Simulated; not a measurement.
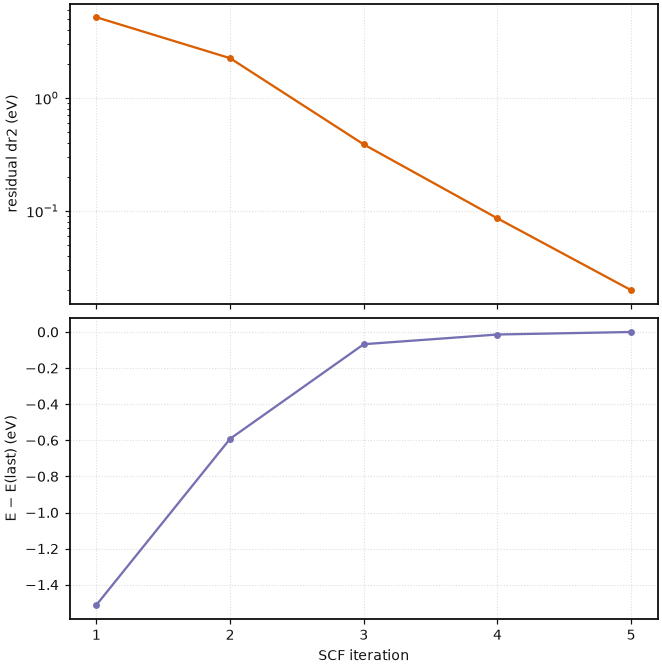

The plot shows the SCF iterations of a calculation: density residual dr2, Harris–Foulkes energy less its last value.

MoS2 (6 atoms in the cell), run with an electronic-structure code.

```
crystal:
  lattice:
    - [3.1850687626, 0.0, 0.0]
    - [-1.5925343813, 2.7583504612, 0.0]
    - [0.0, 0.0, 14.8079937081]
  atoms:
    - { symbol: Mo, position: [0.6666666667, 0.3333333333, 0.25] }
    - { symbol: Mo, position: [0.3333333333, 0.6666666667, 0.75] }
    - { symbol: S, position: [0.6666666667, 0.3333333333, 0.6444803424] }
    - { symbol: S, position: [0.3333333333, 0.6666666667, 0.3555196576] }
    - { symbol: S, position: [0.6666666667, 0.3333333333, 0.8555196576] }
    - { symbol: S, position: [0.3333333333, 0.6666666667, 0.1444803424] }
basis:
  ecutwfc: 420
  xc_grid: 4
kpoints:
  mp_grid: { grid: [12, 12, 2] }
hamiltonian:
  xc: pbe
  pseudopotentials: { kind: paw_fr }
scf:
  occupations: { method: gaussian, width: 0.02 }
  eigensolver: { kind: davidson }
output:
  forces: true
  eigenvalues: true
  stress: true
magnetization:
  noncollinear: true
  spin_orbit: true
```

Launched with:
```bash
dft run input.yaml --threads 1 --pin off --max-ram 2560MiB --backend cpu --events-out ev --progress --plain --runs-dir out
```

How did this run end?

It was still iterating, at step 5, when the time limit ended it. The residual is still falling at the last step (down to 0.02). From the first spectrum the program read the system as an insulator and chose the Resta preconditioner.

Time and hardware: the run behind this (6 atoms in its input) was stopped at its time limit after 55 s of wall time on one thread of Arm Neoverse V2, with a peak memory of 0.78 GiB. The host was shared, and the program was a development build.
